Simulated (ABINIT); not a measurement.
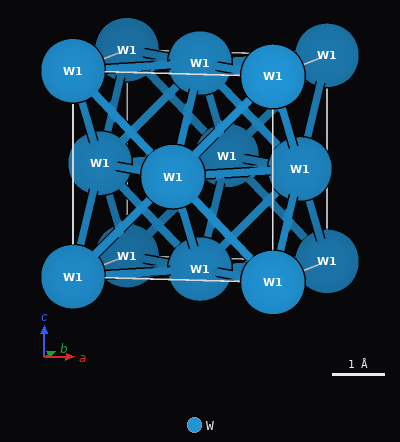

Figure 1. The structure (ball-and-stick view of the cell 4 times as large as that of the calculation, set on its symmetry axes, seen slightly off an axis; atoms are numbered from 1 in the order of the input). An atom can appear more than once, as a periodic image.

## Elastic calculation, with input and output: W (part 1 of 2)

- system: W (Fm-3m, 1 atom in the cell)
- method: Kohn-Sham DFT of a periodic cell, PBEsol, PseudoDojo NC SR PBEsol v0.4.1 standard, no spin polarisation (ABINIT 10.8.3)

The structure derives from an entry of the Crystallography Open Database.

## The input
```
# Datasets
ndtset 2

# Pseudopotentials
pp_dirpath "./"
pseudos "W.upf"

# Structure
acell 2.8297776563 2.8297776563 2.8297776563 Angstrom
rprim
     0.0000000000     0.7071067812     0.7071067812
     0.7071067812     0.0000000000     0.7071067812
     0.7071067812     0.7071067812     0.0000000000
ntypat 1
znucl 74
natom 1
typat 1
chkprim 0
chksymtnons 0
tolsym 1.0e-6
xred
            0.0            0.0            0.0

# Plane-wave basis
ecut 37.0
ecutsm 0.5

# k points
ngkpt 16 16 16
nshiftk 1
shiftk 0.0 0.0 0.0

# Exchange and correlation
ixc -116133

# Bands and occupations
nband 15
occopt 6
tsmear 0.00734986

# SCF cycle
nstep 80

# Output
prteig 0
prtebands 0
prtwf 0
prtden 0
prtpot 0

# Dataset 1: ground state
kptopt1 1
tolvrs1 1.0e-15
prtwf1 1
tolwfr1 1.0e-14
nbdbuf1 4
nline1 6

# Dataset 2: response at q = 0 to atomic displacements, strain
rfphon2 1
rfstrs2 3
rfatpol2 1 1
rfdir2 1 1 1
getwfk2 1
kptopt2 2
nqpt2 1
qpt2 0.0 0.0 0.0
tolvrs2 1.0e-10
```

## File mrgddb.in
```
merged_DDB
W
2
runo_DS1_DDB
runo_DS2_DDB
```

## File anaddb.abi
```
ddb_filepath "merged_DDB"
output_file "anaddb.abo"
outdata_prefix "ana"
asr 1
chneut 0
dipdip 0
dieflag 0
enunit 0
elaflag 5
instrflag 1
eivec 1
nph1l 1
qph1l 0.0 0.0 0.0 1.0
```

Run on 4 threads of AMD EPYC (Zen 3), 32 GiB of memory available, shared host.

Launched with:
```bash
mpirun --bind-to none -np 4 abinit run.abi > log 2>&1
mrgddb < mrgddb.in > mrgddb.log 2>&1
anaddb anaddb.abi > anaddb.log 2>&1
```

## What the program printed
```
.Version 10.8.3 of ABINIT
 DATASET    1 : space group Fm -3 m (#225); Bravais cF (face-center cubic)
================================================================================
 Values of the parameters that define the memory need for DATASET  1.
     intxc =       0    ionmov =       0      iscf =       7    lmnmax =       8
     lnmax =       8     mgfft =      30  mpssoang =       4    mqgrid =    3001
     natom =       1  nloc_mem =       1    nspden =       1   nspinor =       1
    nsppol =       1      nsym =      48    n1xccc =    2501    ntypat =       1
    occopt =       6   xclevel =       2
       mpw =        1185          nfft =       27000          nkpt =         145
================================================================================
================================================================================

 DATASET    2 : space group Fm -3 m (#225); Bravais cF (face-center cubic)
================================================================================
 Values of the parameters that define the memory need for DATASET  2 (RF).
     intxc =       0      iscf =       7    lmnmax =       8     lnmax =       8
     mgfft =      30  mpssoang =       4    mqgrid =    3001     natom =       1
  nloc_mem =       1    nspden =       1   nspinor =       1    nsppol =       1
      nsym =      48    n1xccc =    2501    ntypat =       1    occopt =       6
   xclevel =       2
      nfft =       27000          nkpt =        2052
================================================================================
================================================================================

--------------------------------------------------------------------------------
------------- Echo of variables that govern the present computation ------------
--------------------------------------------------------------------------------
 -outvars: echo values of preprocessed input variables --------
            acell      5.3475047676E+00  5.3475047676E+00  5.3475047676E+00 Bohr
              amu      1.83850000E+02
          chkprim           0
      chksymtnons           0
             ecut      3.70000000E+01 Hartree
           ecutsm      5.00000000E-01 Hartree
           getwfk1          0
           getwfk2          1
                       outvar_i_n : Printing only first  50 k-points.
              ixc     -116133
           jdtset        1    2
                       outvar_i_n : Printing only first  50 k-points.
           kptopt1          1
           kptopt2          2
         kptrlatt       16    0    0      0   16    0      0    0   16
          kptrlen      8.55600763E+01
            natom           1
            nband1         15
            nband2         15
           nbdbuf1          4
           nbdbuf2          2
           ndtset           2
            ngfft          30      30      30
             nkpt1        145
             nkpt2       2052
            nline1          6
            nline2          4
             nqpt1          0
             nqpt2          1
            nstep          80
             nsym          48
           ntypat           1
                       prtocc : prtvol=0, do not print more k-points.
                       prtocc : prtvol=0, do not print more k-points.
           occopt           6
        optdriver1          0
        optdriver2          1
           prtden           0
        prtebands           0
           prteig           0
            prtwf1          1
            prtwf2          0
           rfphon1          0
           rfphon2          1
           rfstrs1          0
           rfstrs2          3
            rprim      0.0000000000E+00  7.0710678120E-01  7.0710678120E-01
                       7.0710678120E-01  0.0000000000E+00  7.0710678120E-01
                       7.0710678120E-01  7.0710678120E-01  0.0000000000E+00
          spgroup         225
           tolsym      1.00000000E-06
           tolvrs1     1.00000000E-15
           tolvrs2     1.00000000E-10
           tolwfr1     1.00000000E-14
           tolwfr2     0.00000000E+00
           tsmear      7.34986000E-03 Hartree
            typat      1
                       outvars : Printing only first  50 k-points.
            znucl       74.00000

================================================================================

 chkinp: Checking input parameters for consistency, jdtset=   1.

 chkinp: Checking input parameters for consistency, jdtset=   2.

================================================================================
== DATASET  1 ==================================================================

--- !DatasetInfo
iteration_state: {dtset: 1, }
dimensions: {natom: 1, nkpt: 145, mband: 15, nsppol: 1, nspinor: 1, nspden: 1, mpw: 1185, }
cutoff_energies: {ecut:  37.0, pawecutdg:  -1.0, }
electrons: {nelect:   1.40000000E+01, charge:   0.00000000E+00, occopt:   6.00000000E+00, tsmear:   7.34986000E-03, }
meta: {optdriver: 0, ionmov: 0, optcell: 0, iscf: 7, paral_kgb: 0, }
...

 Real(R)+Recip(G) space primitive vectors, cartesian coordinates (Bohr,Bohr^-1):
 R(1)=  0.0000000  3.7812569  3.7812569  G(1)= -0.1322312  0.1322312  0.1322312
 R(2)=  3.7812569  0.0000000  3.7812569  G(2)=  0.1322312 -0.1322312  0.1322312
 R(3)=  3.7812569  3.7812569  0.0000000  G(3)=  0.1322312  0.1322312 -0.1322312
 Unit cell volume ucvol=  1.0812809E+02 bohr^3
 Angles (23,13,12)=  6.00000000E+01  6.00000000E+01  6.00000000E+01 degrees

 getcut: wavevector=  0.0000  0.0000  0.0000  ngfft=  30  30  30
         ecut(hartree)=     37.000   => boxcut(ratio)=   2.05110

--- Pseudopotential description ------------------------------------------------
- pspini: atom type   1  psp file is ./W.upf
  74.00000  14.00000  180301                  znucl, zion, pspdat
12 -116133 3 -1 1396                          pspcod,pspxc,lmax,lloc,mmax
     nproj     2     2     2     2

   1.61191382E+02                                ecore*ucvol(ha*bohr**3)
--------------------------------------------------------------------------------

================================================================================

--- !BeginCycle
iteration_state: {dtset: 1, }
solver: {iscf: 7, nstep: 80, nline: 6, wfoptalg: 0, }
tolerances: {tolwfr: 1.00E-14, tolvrs: 1.00E-15, }
...

     iter   Etot(hartree)      deltaE(h)  residm     vres2
 ETOT  1  -75.786931814669    -7.579E+01 7.852E-02 2.943E+01
 ETOT  2  -75.812457003910    -2.553E-02 1.433E-05 3.813E+00
 ETOT  3  -75.813200440587    -7.434E-04 4.017E-05 5.574E-03
 ETOT  4  -75.813201639645    -1.199E-06 7.091E-08 1.515E-05
 ETOT  5  -75.813201642662    -3.017E-09 7.827E-10 1.345E-08
 ETOT  6  -75.813201642665    -2.714E-12 2.102E-13 2.105E-10
 ETOT  7  -75.813201642666    -7.105E-13 9.940E-15 4.312E-12
 ETOT  8  -75.813201642665     4.405E-13 9.987E-15 3.296E-14
 ETOT  9  -75.813201642665    -1.137E-13 9.992E-15 8.720E-18

 At SCF step    9  max residual=  9.99E-15 < tolwfr=  1.00E-14 AND vres2   =  8.72E-18 < tolvrs=  1.00E-15 =>converged.

 Cartesian components of stress tensor (hartree/bohr^3)
  sigma(1 1)=  2.51415799E-05  sigma(3 2)=  0.00000000E+00
  sigma(2 2)=  2.51415799E-05  sigma(3 1)=  0.00000000E+00
  sigma(3 3)=  2.51415799E-05  sigma(2 1)=  0.00000000E+00

--- !ResultsGS
iteration_state: {dtset: 1, }
comment   : Summary of ground state results
lattice_vectors:
- [  0.0000000,   3.7812569,   3.7812569, ]
- [  3.7812569,   0.0000000,   3.7812569, ]
- [  3.7812569,   3.7812569,   0.0000000, ]
lattice_lengths: [   5.34750,    5.34750,    5.34750, ]
lattice_angles: [ 60.000,  60.000,  60.000, ] # degrees, (23, 13, 12)
lattice_volume:   1.0812809E+02
convergence: {deltae: -1.137E-13, res2:  8.720E-18, residm:  9.992E-15, diffor: null, }
etotal    :  -7.58132016E+01
entropy   :   0.00000000E+00
fermie    :   6.88317344E-01
cartesian_stress_tensor: # hartree/bohr^3
- [  2.51415799E-05,   0.00000000E+00,   0.00000000E+00, ]
- [  0.00000000E+00,   2.51415799E-05,   0.00000000E+00, ]
- [  0.00000000E+00,   0.00000000E+00,   2.51415799E-05, ]
pressure_GPa:  -7.3969E-01
xred      :
- [  0.0000E+00,   0.0000E+00,   0.0000E+00,  W]
cartesian_forces: # hartree/bohr
- [ -0.00000000E+00,  -0.00000000E+00,  -0.00000000E+00, ]
force_length_stats: {min:   0.00000000E+00, max:   0.00000000E+00, mean:   0.00000000E+00, }
...

 Integrated electronic density in atomic spheres:
 ------------------------------------------------
 Atom  Sphere_radius  Integrated_density
    1        2.00000         10.18179631
================================================================================

 ----iterations are completed or convergence reached----

 Mean square residual over all n,k,spin=   54.188E-16; max=  99.918E-16
 reduced coordinates (array xred) for    1 atoms
       0.000000000000      0.000000000000      0.000000000000
 rms dE/dt=  0.0000E+00; max dE/dt=  0.0000E+00; dE/dt below (all hartree)
    1       0.000000000000      0.000000000000      0.000000000000

 cartesian coordinates (angstrom) at end:
    1      0.00000000000000     0.00000000000000     0.00000000000000

 cartesian forces (hartree/bohr) at end:
    1     -0.00000000000000    -0.00000000000000    -0.00000000000000
 frms,max,avg= 0.0000000E+00 0.0000000E+00   0.000E+00  0.000E+00  0.000E+00 h/b

 cartesian forces (eV/Angstrom) at end:
    1     -0.00000000000000    -0.00000000000000    -0.00000000000000
 frms,max,avg= 0.0000000E+00 0.0000000E+00   0.000E+00  0.000E+00  0.000E+00 e/A
 length scales=  5.347504767620  5.347504767620  5.347504767620 bohr
              =  2.829777656300  2.829777656300  2.829777656300 angstroms
 Fermi (or HOMO) energy (hartree) =   0.68832   Average Vxc (hartree)=  -0.51961
 Eigenvalues (hartree) for nkpt= 145  k points:
 kpt#   1, nband= 15, wtk=  0.00024, kpt=  0.0000  0.0000  0.0000 (reduced coord)
  -2.01631   -0.67828   -0.67828   -0.67828    0.35281    0.66641    0.66641    0.66641
   0.78500    0.78500    1.16017    1.35324    1.35324    1.35324    1.51632
      occupation numbers for kpt#   1
   2.00000    2.00000    2.00000    2.00000    2.00000    2.00021    2.00021    2.00021
   0.00000    0.00000    0.00000    0.00000    0.00000    0.00000    0.00000
 prteigrs : prtvol=0 or 1, do not print more k-points.

--- !EnergyTerms
iteration_state     : {dtset: 1, }
comment             : Components of total free energy in Hartree
kinetic             :  2.03233806507944E+01
hartree             :  8.12340527302404E+00
xc                  : -1.64679987437158E+01
Ewald energy        : -5.94136416917335E+01
psp_core            :  1.49074470607857E+00
local_psp           : -4.25168032912761E+01
non_local_psp       :  1.26477327676626E+01
internal            : -7.58131803291658E+01
'-kT*entropy'       : -2.13134994164117E-05
total_energy        : -7.58132016426653E+01
total_energy_eV     : -2.06298231244301E+03
band_energy         : -4.70151480395362E+00
...

 Cartesian components of stress tensor (hartree/bohr^3)
  sigma(1 1)=  2.51415799E-05  sigma(3 2)=  0.00000000E+00
  sigma(2 2)=  2.51415799E-05  sigma(3 1)=  0.00000000E+00
  sigma(3 3)=  2.51415799E-05  sigma(2 1)=  0.00000000E+00

-Cartesian components of stress tensor (GPa)         [Pressure= -7.3969E-01 GPa]
- sigma(1 1)=  7.39690817E-01  sigma(3 2)=  0.00000000E+00
- sigma(2 2)=  7.39690817E-01  sigma(3 1)=  0.00000000E+00
- sigma(3 3)=  7.39690817E-01  sigma(2 1)=  0.00000000E+00

================================================================================
== DATASET  2 ==================================================================

--- !DatasetInfo
iteration_state: {dtset: 2, }
dimensions: {natom: 1, nkpt: 2052, mband: 15, nsppol: 1, nspinor: 1, nspden: 1, mpw: 1211, }
cutoff_energies: {ecut:  37.0, pawecutdg:  -1.0, }
electrons: {nelect:   1.40000000E+01, charge:   0.00000000E+00, occopt:   6.00000000E+00, tsmear:   7.34986000E-03, }
meta: {optdriver: 1, rfphon: 1, rfstrs: 3, }
...

 mkfilename : getwfk/=0, take file _WFK from output of DATASET   1.

 Real(R)+Recip(G) space primitive vectors, cartesian coordinates (Bohr,Bohr^-1):
 R(1)=  0.0000000  3.7812569  3.7812569  G(1)= -0.1322312  0.1322312  0.1322312
 R(2)=  3.7812569  0.0000000  3.7812569  G(2)=  0.1322312 -0.1322312  0.1322312
 R(3)=  3.7812569  3.7812569  0.0000000  G(3)=  0.1322312  0.1322312 -0.1322312
 Unit cell volume ucvol=  1.0812809E+02 bohr^3
 Angles (23,13,12)=  6.00000000E+01  6.00000000E+01  6.00000000E+01 degrees
 setup1 : take into account q-point for computing boxcut.

 getcut: wavevector=  0.0000  0.0000  0.0000  ngfft=  30  30  30
         ecut(hartree)=     37.000   => boxcut(ratio)=   2.05110
--------------------------------------------------------------------------------

 symkchk : k-point set has full space-group symmetry.

 ==>  initialize data related to q vector <==
```

Run time: the PBEsol elastic-constant run behind this took 7.3 min of wall time on 4 MPI ranks of AMD EPYC 7R43 (Zen 3). The machine was shared with other jobs, which can slow a run.
